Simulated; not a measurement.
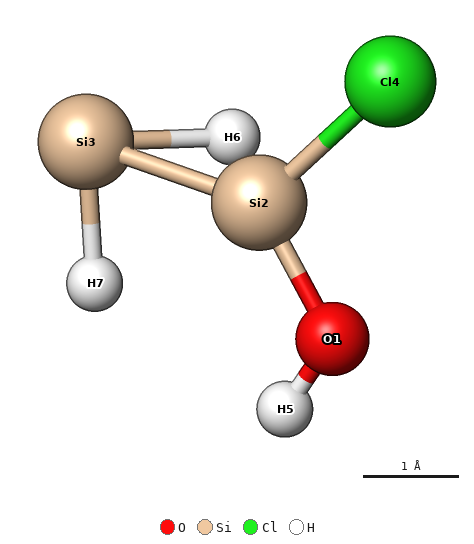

*The input geometry (ball-and-stick view, seen at a tilt; atoms are numbered from 1 in the order of the input).*

Bond lengths as drawn: Cl–Si 2.04 Å, H–O 0.96 Å, H–Si 1.54 to 1.65 Å, O–Si 1.63 Å and Si–Si 2.22 Å.

# Single-point calculation, with input and output: Si$_{2}$H$_{3}$ClO

The run: single-point calculation of Si$_{2}$H$_{3}$ClO. Method and program: RKS wB97M-V/def2-TZVPP.

The geometry comes from this level: PBE0-D4/def2-TZVP.

### Input
```yaml
crystal:
  periodic: [false, false, false]
  atoms:
    - {symbol: O, position_ang: [-0.429351, -1.943251, 0.946467]}
    - {symbol: Si, position_ang: [-0.419500, -0.701082, -0.109762]}
    - {symbol: Si, position_ang: [0.979050, 1.010202, -0.329865]}
    - {symbol: Cl, position_ang: [-2.300138, -0.768468, -0.896884]}
    - {symbol: H, position_ang: [0.389027, -2.061665, 1.438149]}
    - {symbol: H, position_ang: [-0.347611, 0.968738, 0.642648]}
    - {symbol: H, position_ang: [1.628371, 0.203097, 0.806014]}
basis:
  gaussian: {orbitals: def2-TZVPP}
hamiltonian: {xc: {name: wB97M-V}}
```

Machine: 2 threads of Arm Neoverse V2, 23 GiB of memory available, shared host.

Run as:
```bash
dft run in.yaml --threads 2 --pin off --events-out ev --progress --plain --max-ram 4352MiB
```

### Log
```
Functional definition: wB97M-V
  name "wB97M-V"
  cite "Mardirossian & Head-Gordon, J. Chem. Phys. 144, 214110 (2016) doi:10.1063/1.4952647"
  cite "Becke, J. Chem. Phys. 107, 8554 (1997) doi:10.1063/1.475007"
  cite "Vydrov & Van Voorhis, J. Chem. Phys. 133, 244103 (2010) doi:10.1063/1.3521275"
  # Of w^i u^j: cxij and so on, Table III.
  parameter omega = 0.3/bohr
  parameter cx = 0.15
  parameter cx01 = 1.007
  parameter cx10 = 0.259
  parameter css00 = 0.443
  parameter css04 = -1.437
  parameter css10 = -4.535
  parameter css20 = -3.390
  parameter css43 = 4.278
  parameter cos00 = 1.000
  parameter cos10 = 1.358
  parameter cos20 = 2.924
  parameter cos21 = -8.812
  parameter cos60 = -1.390
  parameter cos61 = 9.142
  parameter b = 6.0
  parameter c = 0.01
  gx(w, u) = 1 - cx + cx01*u + cx10*w
  gss(w, u) = css00 + css04*u^4 + css10*w + css20*w^2 + css43*w^4*u^3
  gos(w, u) = cos00 + cos10*w + (cos20 + cos21*u)*w^2 + (cos60 + cos61*u)*w^6
  exchange = spin_sum(e_x_unif_sr(omega)*gx(b97_w, b97_u_x)) + cx*exact_x_sr(omega) + exact_x_lr(omega)
  correlation = spin_sum(e_c_pw_mod_same_spin*gss(b97_w, b97_u_same))
      + integral(e_c_pw_mod_opposite_spin*gos(b97_w_opposite, b97_u_opposite)) + vv10(b, c)
1220 factors; their error is unknown
235 factors; integrals over basis functions are off by at most 2.6e-5 eV
mean field evaluation 1: about -30370.4847 eV, gradient 4.7e1 eV
mean field evaluation 2: about -30369.0429 eV, gradient 5.7e1 eV
mean field evaluation 4: about -30374.2862 eV, gradient 1.3e0 eV
mean field evaluation 8: about -30374.3005 eV, gradient 5.1e-2 eV
mean field evaluation 16: about -30374.3243 eV, gradient 6.4e-5 eV
mean field -30374.32428523 eV, -1116.2358290256 hartree, gradient 6.4e-5 eV, S^2 0.000000; 0 other end points of the search recorded, 0 dependent functions left out
reference -30374.32432915 eV, -1116.2358306398 hartree; 28, 28 occupied and 171, 171 virtual orbitals, 1220 factors
Total energy: -30374.32432915 eV, -1116.2358306398 hartree
```

### Summary

| quantity | value |
| --- | --- |
| outcome | converged |
| total energy | −30374.3243 eV |
| SCF solution under orbital rotations | stable |
| wall time | 9.5 s (CPU time 18 s) |
| peak memory | 0.49 GiB |
